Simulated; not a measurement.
## Run report: Pb$_{8}$H, geometry relaxation (part 1 of 2)

The run: geometry relaxation of Pb$_{8}$H (F-43m, 9 atoms in the cell). Method and program: DFT r2SCAN, scalar-relativistic, plane waves, PAW, no spin polarisation.

The structure derives from an entry of the Crystallography Open Database. It belongs to a series of runs on one base structure; here: 1 H put on empty site 2 of 8 host cells, relaxed. Figures and captions count atoms from 1; the log counts them from 0 in places.

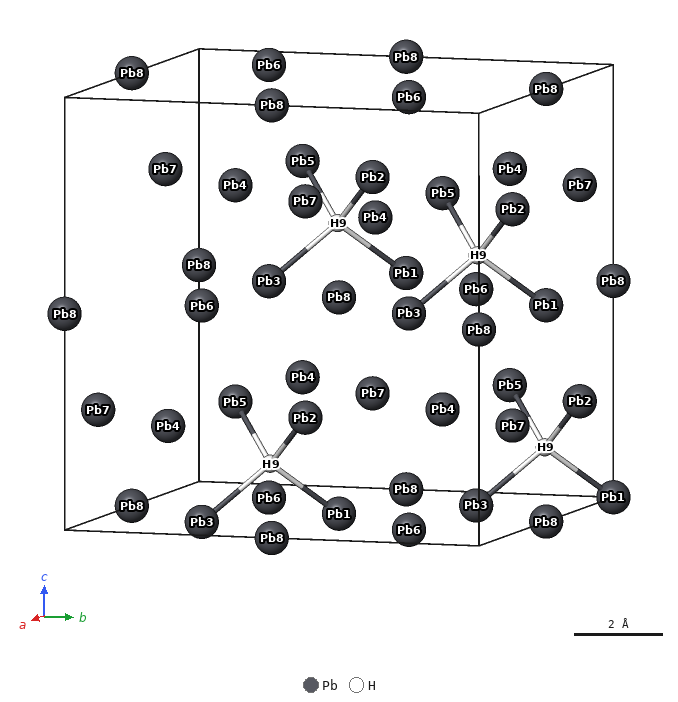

Figure 1. The structure as given in the input (ball-and-stick view of the cell 4 times as large as that of the calculation, set on its symmetry axes, seen slightly off an axis; atoms are numbered from 1 in the order of the input).

**Input file**
```yaml
crystal:
  lattice:
    - [0.0, 5.0062332586, 5.0062332586]
    - [5.0062332586, 0.0, 5.0062332586]
    - [5.0062332586, 5.0062332586, 0.0]
  atoms:
    - { symbol: Pb, position: [0.0, 0.0, 0.0] }
    - { symbol: Pb, position: [0.0, 0.0, 0.5] }
    - { symbol: Pb, position: [0.0, 0.5, 0.0] }
    - { symbol: Pb, position: [0.0, 0.5, 0.5] }
    - { symbol: Pb, position: [0.5, 0.0, 0.0] }
    - { symbol: Pb, position: [0.5, 0.0, 0.5] }
    - { symbol: Pb, position: [0.5, 0.5, 0.0] }
    - { symbol: Pb, position: [0.5, 0.5, 0.5] }
    - { symbol: H, position: [0.125, 0.125, 0.125] }
basis:
  ecutwfc: 500
kpoints:
  mp_grid: { grid: [4, 4, 4] }
hamiltonian:
  xc: r2scan
scf:
  occupations: { method: gaussian, width: 0.1 }
output:
  forces: true
  stress: true
  eigenvalues: true
relax:
  adjacent_minimum: "off"
  f_tol: 0.0325
  max_steps: 70
  cell: { stress_tol: 0.24 }
```

Hardware: 2 threads of Arm Neoverse V2, 24 GiB of memory available, shared host.

Launched with:
```bash
dft run input.yaml --threads 2 --pin off --max-ram 5120MiB --backend cpu --events-out ev --progress --plain --runs-dir out
```

**What the program printed**
```
Engine: dft, aarch64-unknown-linux-gnu
Pseudopotentials: kind: paw
Pseudopotential: Pb, paw, valence charge 14, recommended cutoff 500 eV (meta_gga), Pb.paw
Pseudopotential: H, paw, valence charge 1, recommended cutoff 500 eV (meta_gga), H.paw
Functional definition: r2SCAN
  parameter k0 = 0.174
  parameter k1 = 0.065
  parameter a1 = 4.9479
  exchange = r2scan_x(k0 = k0, k1 = k1, a1 = a1)
  correlation = r2scan_c
Crystal: 9 atoms, lattice volume = 250.936 Å³
Basis set: ecut = 500 eV, 6375 PW (Γ), exchange–correlation on 216×216×216 points (64 copies of the dense FFT grid, shifted against one another)
Bands: 68, of which v1, the nominal top of the filled ones, is band 57 counted from 1 (56 counted from 0)
Symmetry: 24 space group operations
Space group: F-43m (ITA 216), of the structure as read, at distance tolerance 6.3e-5 Å
k-points: 8 of 64 (time reversal used)
Non-local potential: Pb, projectors of the file, l = 0: 2, l = 1: 2, l = 2: 2, l = 3: 2
Non-local potential: H, projectors of the file, l = 0: 2, l = 1: 1
PAW form: soft (Blöchl's): semilocal exchange-correlation on the pseudo side does not see the compensation charge
PAW frozen core: Pb, regenerated for the run's functional (the file was generated under x = pbe(κ = 0.804, μ = 0.2195149727645171), c = pbe(β = 0.06672455060314922))
PAW one-centre angular grid: Pb, 590 points (default); XC on 160 Gauss nodes
PAW one-centre angular grid: H, 302 points (default); XC on 160 Gauss nodes
Initial density: superposition of atomic densities (neutral atoms: chi_scale 0, normalization atom), corrected by the library's trained network
Initial wavefunctions: pseudopotential atomic-orbital guess
Functional: x = r2scan, c = r2scan; τ floored in thin density (d = 2e-4 eV/Å³)
SCF iter   1: F=—  HF=-95381.754942 eV  |F-HF|=—  |Δ(HF+E_count)|=         —  Δρ=6.60e-3  dr2=8.41e-2  dr2_τ=7.21e-3  ethr=1.77e-3  ⟨swp⟩=8.4  Hψ=2271  notcnv=0
preconditioner: auto → Resta (q_TF=auto, 2.389 Å⁻¹)  ε∞=3.3  [insulator: Δε(μ)=0.177 eV  Ē_g=16.584 eV  σ=0.100 eV  W_gap=0.58  n_scr=58 (ndim 8)  ℏωp=24.9 eV  f_vac=0.000  D(μ)=3.63/eV (n_scr^D=14)  ε∞_Penn≈3.3]
SCF iter   2: F=—  HF=-95381.766923 eV  |F-HF|=—  |Δ(HF+E_count)|=   1.20e-2  Δρ=2.54e-3  dr2=1.29e-2  dr2_τ=4.74e-4  ethr=7.44e-5  ⟨swp⟩=2.4  Hψ=1103  notcnv=0  defer=23
SCF iter   3: F=—  HF=-95381.768117 eV  |F-HF|=—  |Δ(HF+E_count)|=   1.19e-3  Δρ=5.66e-4  dr2=1.17e-3  dr2_τ=1.64e-5  ethr=1.14e-5  ⟨swp⟩=2.0  Hψ=950  notcnv=0  defer=23
SCF iter   4: F=—  HF=-95381.769092 eV  |F-HF|=—  |Δ(HF+E_count)|=   9.74e-4  Δρ=2.33e-4  dr2=2.15e-4  dr2_τ=3.60e-6  ethr=1.03e-6  ⟨swp⟩=3.0  Hψ=1042  notcnv=0  defer=23
SCF iter   5: F=—  HF=-95381.769236 eV  |F-HF|=—  |Δ(HF+E_count)|=   1.45e-4  Δρ=6.37e-5  dr2=1.37e-5  dr2_τ=5.95e-7  ethr=1.90e-7  ⟨swp⟩=2.5  Hψ=941  notcnv=0  defer=23
SCF iter   6: F=—  HF=-95381.769192 eV  |F-HF|=—  |Δ(HF+E_count)|=   4.42e-5  Δρ=1.75e-5  dr2=8.30e-7  dr2_τ=4.96e-8  ethr=1.21e-8  ⟨swp⟩=2.0  Hψ=953  notcnv=0  defer=23
SCF iter   7: F=-95381.769193 eV  HF=-95381.769193 eV  |F-HF|=6.42e-8  |Δ(HF+E_count)|=   8.98e-7  Δρ=6.12e-6  dr2=7.53e-8  dr2_τ=1.42e-9  ethr=8.85e-11  ⟨swp⟩=13.0  Hψ=3084  notcnv=0
SCF 1 converged in 7 iterations: F = -95381.769193 eV  dr2 = 7.53e-8
  greatest PAW one-centre occupation: 0.977 electrons in one spin orbital (limit 2), on the Pb atom at site 4 (counted from 0), in its partial waves of l = 2
relax step   1: F+E_penalty+E_count = -95381.76919281 eV  Δ(F+E_penalty+E_count) = +0.000e0 eV  max|allowed force component| = 2.926e-1 eV/Å  Δτ_max = 0.0000 Å  P = +1.456 GPa  Ω = 250.936 Å³  (7 SCF iters, dr2 threshold 1.00e-7 eV, accepted)
Crystal: 9 atoms, lattice volume = 256.808 Å³
Basis set: ecut = 500 eV, 6423 PW (Γ), exchange–correlation on 216×216×216 points (64 copies of the dense FFT grid, shifted against one another)
Initial density: handed on by an earlier stage of this run
Initial wavefunctions: those handed on with the density
iter 1 solved again at ethr=1.15e-4 eV; its pass at ethr=3.10e-3 eV (dr2=1.30e-1 eV) is discarded
SCF iter   1: F=—  HF=-95379.981308 eV  |F-HF|=—  |Δ(HF+E_count)|=         —  Δρ=4.92e-3  dr2=1.32e-1  dr2_τ=2.71e0  ethr=1.15e-4  ⟨swp⟩=1.5  Hψ=3351  notcnv=0
preconditioner: auto → Resta (q_TF=auto, 2.379 Å⁻¹)  ε∞=3.2  [insulator: Δε(μ)=0.130 eV  Ē_g=16.438 eV  σ=0.100 eV  W_gap=0.64  n_scr=58 (ndim 8)  ℏωp=24.6 eV  f_vac=0.000  D(μ)=4.46/eV (n_scr^D=26)  ε∞_Penn≈3.2]
SCF iter   2: F=—  HF=-95381.744224 eV  |F-HF|=—  |Δ(HF+E_count)|=    1.76e0  Δρ=3.75e-3  dr2=6.67e-2  dr2_τ=1.12e-3  ethr=1.15e-4  ⟨swp⟩=3.4  Hψ=1301  notcnv=0
SCF iter   3: F=—  HF=-95381.740194 eV  |F-HF|=—  |Δ(HF+E_count)|=   4.03e-3  Δρ=2.76e-3  dr2=2.58e-2  dr2_τ=2.70e-4  ethr=5.91e-5  ⟨swp⟩=1.5  Hψ=573  notcnv=0
SCF iter   4: F=—  HF=-95381.741222 eV  |F-HF|=—  |Δ(HF+E_count)|=   1.03e-3  Δρ=1.73e-3  dr2=8.63e-3  dr2_τ=1.70e-4  ethr=2.28e-5  ⟨swp⟩=2.0  Hψ=597  notcnv=0
SCF iter   5: F=—  HF=-95381.744916 eV  |F-HF|=—  |Δ(HF+E_count)|=   3.69e-3  Δρ=9.34e-4  dr2=5.23e-3  dr2_τ=5.41e-5  ethr=7.63e-6  ⟨swp⟩=2.0  Hψ=997  notcnv=0
SCF iter   6: F=—  HF=-95381.745158 eV  |F-HF|=—  |Δ(HF+E_count)|=   2.43e-4  Δρ=8.67e-4  dr2=4.31e-3  dr2_τ=1.19e-5  ethr=4.63e-6  ⟨swp⟩=1.2  Hψ=571  notcnv=0
SCF iter   7: F=—  HF=-95381.744663 eV  |F-HF|=—  |Δ(HF+E_count)|=   4.95e-4  Δρ=6.53e-4  dr2=2.30e-3  dr2_τ=7.57e-6  ethr=3.82e-6  ⟨swp⟩=1.0  Hψ=524  notcnv=0
SCF iter   8: F=—  HF=-95381.744219 eV  |F-HF|=—  |Δ(HF+E_count)|=   4.44e-4  Δρ=1.93e-4  dr2=1.94e-4  dr2_τ=5.79e-7  ethr=2.03e-6  ⟨swp⟩=3.0  Hψ=981  notcnv=0
SCF iter   9: F=—  HF=-95381.744144 eV  |F-HF|=—  |Δ(HF+E_count)|=   7.49e-5  Δρ=5.06e-5  dr2=1.41e-5  dr2_τ=3.42e-8  ethr=1.72e-7  ⟨swp⟩=3.0  Hψ=978  notcnv=0
SCF iter  10: F=-95381.744142 eV  HF=-95381.744142 eV  |F-HF|=7.49e-9  |Δ(HF+E_count)|=   2.34e-6  Δρ=2.49e-6  dr2=1.61e-8  dr2_τ=5.54e-10  ethr=7.96e-10  ⟨swp⟩=11.6  Hψ=3127  notcnv=0
SCF 2 converged in 10 iterations: F = -95381.744142 eV  dr2 = 1.61e-8
  greatest PAW one-centre occupation: 0.977 electrons in one spin orbital (limit 2), on the Pb atom at site 0 (counted from 0), in its partial waves of l = 2
relax step   2: F+E_penalty+E_count = -95381.74414196 eV  Δ(F+E_penalty+E_count) = +2.505e-2 eV  max|allowed force component| = 3.758e-1 eV/Å  Δτ_max = 0.1593 Å  P = +0.175 GPa  Ω = 256.808 Å³  energy of the carried Pulay correction = -2.094e-4 eV  (10 SCF iters, dr2 threshold 9.00e-7 eV, rejected (line search))
Crystal: 9 atoms, lattice volume = 265.816 Å³
Basis set: ecut = 500 eV, 6735 PW (Γ), exchange–correlation on 216×216×216 points (64 copies of the dense FFT grid, shifted against one another)
iter 1 solved again at ethr=1.55e-4 eV; its pass at ethr=3.10e-3 eV (dr2=1.75e-1 eV) is discarded
SCF iter   1: F=—  HF=-95380.478739 eV  |F-HF|=—  |Δ(HF+E_count)|=         —  Δρ=4.07e-3  dr2=1.76e-1  dr2_τ=1.29e0  ethr=1.55e-4  ⟨swp⟩=1.4  Hψ=3034  notcnv=0
preconditioner: auto → Resta (q_TF=auto, 2.366 Å⁻¹)  ε∞=3.2  [insulator: Δε(μ)=0.156 eV  Ē_g=16.342 eV  σ=0.100 eV  W_gap=0.69  n_scr=58 (ndim 8)  ℏωp=24.2 eV  f_vac=0.000  D(μ)=2.18/eV (n_scr^D=8)  ε∞_Penn≈3.2]
SCF iter   2: F=—  HF=-95381.827292 eV  |F-HF|=—  |Δ(HF+E_count)|=    1.35e0  Δρ=2.55e-3  dr2=4.54e-2  dr2_τ=1.08e-3  ethr=1.55e-4  ⟨swp⟩=3.2  Hψ=1247  notcnv=0
SCF iter   3: F=—  HF=-95381.825417 eV  |F-HF|=—  |Δ(HF+E_count)|=   1.87e-3  Δρ=1.70e-3  dr2=1.17e-2  dr2_τ=1.14e-4  ethr=4.02e-5  ⟨swp⟩=1.6  Hψ=648  notcnv=0
SCF iter   4: F=—  HF=-95381.827001 eV  |F-HF|=—  |Δ(HF+E_count)|=   1.58e-3  Δρ=6.60e-4  dr2=1.65e-3  dr2_τ=3.52e-5  ethr=1.04e-5  ⟨swp⟩=2.0  Hψ=957  notcnv=0
SCF iter   5: F=—  HF=-95381.827826 eV  |F-HF|=—  |Δ(HF+E_count)|=   8.25e-4  Δρ=3.81e-4  dr2=1.71e-3  dr2_τ=3.13e-6  ethr=1.46e-6  ⟨swp⟩=2.0  Hψ=676  notcnv=0
SCF iter   6: F=—  HF=-95381.827524 eV  |F-HF|=—  |Δ(HF+E_count)|=   3.02e-4  Δρ=1.85e-4  dr2=3.45e-4  dr2_τ=5.84e-7  ethr=1.46e-6  ⟨swp⟩=2.1  Hψ=680  notcnv=0
SCF iter   7: F=—  HF=-95381.827447 eV  |F-HF|=—  |Δ(HF+E_count)|=   7.66e-5  Δρ=3.55e-5  dr2=9.10e-6  dr2_τ=8.70e-8  ethr=3.05e-7  ⟨swp⟩=2.0  Hψ=959  notcnv=0
SCF iter   8: F=—  HF=-95381.827408 eV  |F-HF|=—  |Δ(HF+E_count)|=   3.93e-5  Δρ=1.30e-5  dr2=1.08e-6  dr2_τ=6.39e-9  ethr=8.05e-9  ⟨swp⟩=2.6  Hψ=860  notcnv=0
SCF iter   9: F=—  HF=-95381.827408 eV  |F-HF|=—  |Δ(HF+E_count)|=   1.71e-7  Δρ=2.12e-6  dr2=2.37e-8  dr2_τ=5.15e-10  ethr=9.58e-10  ⟨swp⟩=2.0  Hψ=959  notcnv=0
SCF iter  10: F=—  HF=-95381.827408 eV  |F-HF|=—  |Δ(HF+E_count)|=   3.97e-9  Δρ=7.94e-7  dr2=2.10e-9  dr2_τ=1.06e-10  ethr=2.10e-11  ⟨swp⟩=2.0  Hψ=957  notcnv=0
SCF iter  11: F=-95381.827408 eV  HF=-95381.827408 eV  |F-HF|=8.73e-11  |Δ(HF+E_count)|=  4.80e-10  Δρ=1.58e-7  dr2=9.13e-11  dr2_τ=3.73e-12  ethr=1.84e-12  ⟨swp⟩=10.9  Hψ=2341  notcnv=0
SCF 3 converged in 11 iterations: F = -95381.827408 eV  dr2 = 9.13e-11
relax step   3: F+E_penalty+E_count = -95381.82740767 eV  Δ(F+E_penalty+E_count) = -5.821e-2 eV  max|allowed force component| = 2.872e-2 eV/Å  Δτ_max = 0.0523 Å  P = -1.327 GPa  Ω = 265.816 Å³  energy of the carried Pulay correction = -5.214e-4 eV  (11 SCF iters, accepted)
Crystal: 9 atoms, lattice volume = 257.203 Å³
iter 1 solved again at ethr=1.11e-6 eV; its pass at ethr=3.10e-3 eV (dr2=1.25e-3 eV) is discarded
SCF iter   1: F=—  HF=-95381.686326 eV  |F-HF|=—  |Δ(HF+E_count)|=         —  Δρ=4.72e-4  dr2=1.08e-3  dr2_τ=5.92e-2  ethr=1.11e-6  ⟨swp⟩=3.2  Hψ=3515  notcnv=0
preconditioner: auto → Resta (q_TF=auto, 2.379 Å⁻¹)  ε∞=3.3  [insulator: Δε(μ)=0.251 eV  Ē_g=16.405 eV  σ=0.100 eV  W_gap=0.66  n_scr=58 (ndim 8)  ℏωp=24.6 eV  f_vac=0.000  D(μ)=3.63/eV (n_scr^D=14)  ε∞_Penn≈3.3]
SCF iter   2: F=—  HF=-95381.865245 eV  |F-HF|=—  |Δ(HF+E_count)|=   1.79e-1  Δρ=3.60e-4  dr2=5.13e-4  dr2_τ=6.58e-6  ethr=9.52e-7  ⟨swp⟩=2.9  Hψ=1080  notcnv=0
SCF iter   3: F=—  HF=-95381.865236 eV  |F-HF|=—  |Δ(HF+E_count)|=   9.76e-6  Δρ=1.22e-4  dr2=4.86e-5  dr2_τ=1.17e-6  ethr=4.54e-7  ⟨swp⟩=2.6  Hψ=658  notcnv=0
SCF iter   4: F=—  HF=-95381.865271 eV  |F-HF|=—  |Δ(HF+E_count)|=   3.52e-5  Δρ=5.67e-5  dr2=1.46e-5  dr2_τ=2.84e-7  ethr=4.30e-8  ⟨swp⟩=2.5  Hψ=677  notcnv=0
SCF iter   5: F=—  HF=-95381.865276 eV  |F-HF|=—  |Δ(HF+E_count)|=   5.26e-6  Δρ=2.12e-5  dr2=3.43e-6  dr2_τ=5.94e-8  ethr=1.29e-8  ⟨swp⟩=2.0  Hψ=673  notcnv=0
SCF iter   6: F=-95381.865277 eV  HF=-95381.865277 eV  |F-HF|=1.76e-9  |Δ(HF+E_count)|=   5.68e-7  Δρ=6.05e-6  dr2=2.74e-7  dr2_τ=3.80e-9  ethr=7.96e-10  ⟨swp⟩=7.8  Hψ=2534  notcnv=0
SCF 4 converged in 6 iterations: F = -95381.865277 eV  dr2 = 2.74e-7
  greatest PAW one-centre occupation: 0.977 electrons in one spin orbital (limit 2), on the Pb atom at site 2 (counted from 0), in its partial waves of l = 2
relax step   4: F+E_penalty+E_count = -95381.86527658 eV  Δ(F+E_penalty+E_count) = -3.787e-2 eV  max|allowed force component| = 9.336e-3 eV/Å  Δτ_max = 0.0105 Å  P = +0.020 GPa  Ω = 257.203 Å³  energy of the carried Pulay correction = -2.233e-4 eV  (6 SCF iters, dr2 threshold 9.00e-7 eV, accepted)
Initial wavefunctions: pseudopotential atomic-orbital guess (no wavefunctions were taken with the density)
iter 1 solved again at ethr=3.43e-8 eV; its pass at ethr=3.10e-3 eV (dr2=3.88e-5 eV) is discarded
SCF iter   1: F=—  HF=-95381.865566 eV  |F-HF|=—  |Δ(HF+E_count)|=         —  Δρ=2.10e-5  dr2=3.30e-7  dr2_τ=3.45e-7  ethr=3.43e-8  ⟨swp⟩=4.1  Hψ=3948  notcnv=0
preconditioner: auto → Resta (q_TF=auto, 2.379 Å⁻¹)  ε∞=3.3  [insulator: Δε(μ)=0.249 eV  Ē_g=16.398 eV  σ=0.100 eV  W_gap=0.63  n_scr=58 (ndim 8)  ℏωp=24.6 eV  f_vac=0.000  D(μ)=3.59/eV (n_scr^D=14)  ε∞_Penn≈3.3]
SCF iter   2: F=—  HF=-95381.865520 eV  |F-HF|=—  |Δ(HF+E_count)|=   4.65e-5  Δρ=1.08e-5  dr2=6.75e-8  dr2_τ=4.86e-8  ethr=2.92e-10  ⟨swp⟩=2.4  Hψ=1003  notcnv=0
SCF iter   3: F=—  HF=-95381.865523 eV  |F-HF|=—  |Δ(HF+E_count)|=   3.36e-6  Δρ=1.94e-6  dr2=7.72e-9  dr2_τ=7.57e-10  ethr=5.97e-11  ⟨swp⟩=2.9  Hψ=1031  notcnv=0
SCF iter   4: F=-95381.865523 eV  HF=-95381.865523 eV  |F-HF|=4.74e-9  |Δ(HF+E_count)|=   4.57e-8  Δρ=5.59e-7  dr2=6.29e-10  dr2_τ=7.24e-11  ethr=1.84e-12  ⟨swp⟩=9.5  Hψ=2638  notcnv=0
SCF 5 converged in 4 iterations: F = -95381.865523 eV  dr2 = 6.29e-10
  greatest PAW one-centre occupation: 0.977 electrons in one spin orbital (limit 2), on the Pb atom at site 1 (counted from 0), in its partial waves of l = 2
relax step   5: F+E_penalty+E_count = -95381.86552321 eV  Δ(F+E_penalty+E_count) = -2.466e-4 eV  max|allowed force component| = 9.416e-3 eV/Å  Δτ_max = 0.0000 Å  P = +0.022 GPa  Ω = 257.203 Å³  stress off target by 2.23e-2 GPa  SCF on the basis re-selected at this cell (its energy is not comparable with the rows above)  (4 SCF iters)
```

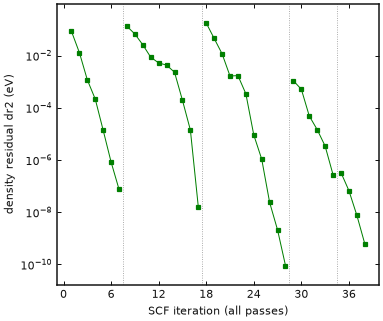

Figure 2. Convergence of the self-consistent field: density residual dr2 against the SCF iteration. The dotted lines part the SCF passes of the relaxation: geometry steps, rejected trials and re-solves on a re-selected basis. The 5 passes take 4 to 11 iterations each, 38 in all.

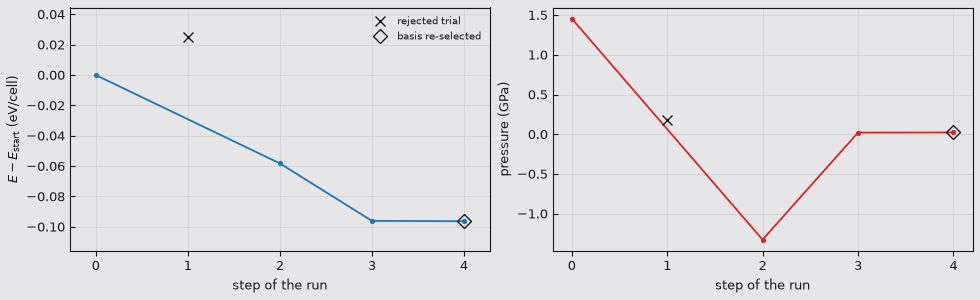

Figure 3. Progress of the relaxation, step by step (the first geometry is step 0 here and step 1 in the log).

Run time: the r2SCAN cell relaxation behind this (9 atoms in its input) took 74 s of wall time on 2 threads of Arm Neoverse V2. The machine was shared, so the time is rough. The program was a development build.
